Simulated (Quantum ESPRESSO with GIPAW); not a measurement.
# SiO₂: what parts the ¹⁷O shieldings of O(1) and O(2)

SiO₂ (space group R32, No. 155). The magnetic shielding tensors come from a GIPAW calculation (PBEsol, Quantum ESPRESSO), after the atoms had been relaxed in the given cell. The method adds up four parts: the currents of the core electrons, of the valence electrons as smooth waves, and two corrections for what these waves miss close to the nucleus, one diamagnetic and one paramagnetic.

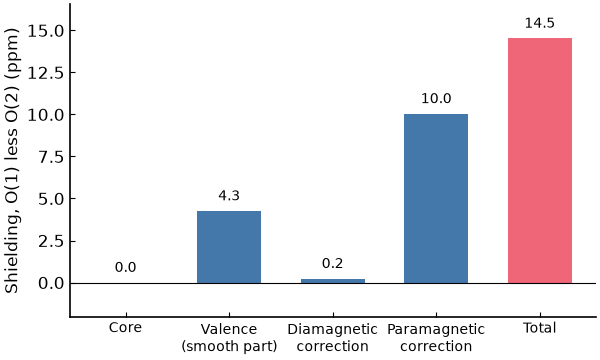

| site | neighbours | core | valence | diamagnetic corr. | paramagnetic corr. | shielding (ppm) |
| --- | --- | --- | --- | --- | --- | --- |
| O(2) | the bridge Si–O–Si (angle 131°) | 270.5 | 57.4 | 18.3 | −148.3 | 197.9 |
| O(1) | the bridge Si–O–Si (angle 145°) | 270.5 | 61.7 | 18.5 | −138.3 | 212.4 |

O(1) is shielded by 14.5 ppm more than O(2). Most of this, 10.0 ppm, comes from the paramagnetic correction. The core, though it shields strongly, is taken from the free atom and drops out of the difference. The paramagnetic part depends on how easily the field mixes filled with empty states around the atom, which is where neighbours and bonds tell. This is not the usual form of SiO₂, which has the space group P3₁21.

Wall times in the study that this comes from, which may hold more runs than are used here (PBEsol, SiO2, 9 atoms, k-mesh 3×3×3, cutoff 55 Ry), all on 4 MPI ranks of Arm Neoverse V2, shared host:

| program | run | wall time |
| --- | --- | --- |
| Quantum ESPRESSO's pw.x | SCF | 33 s |
| Quantum ESPRESSO's gipaw.x | NMR shieldings | 2 min |

Each time is that of one step. Some steps read the files of earlier runs, which need not all be listed here.

[This study's Quantum ESPRESSO runs used a patched development version (8.0dev).]
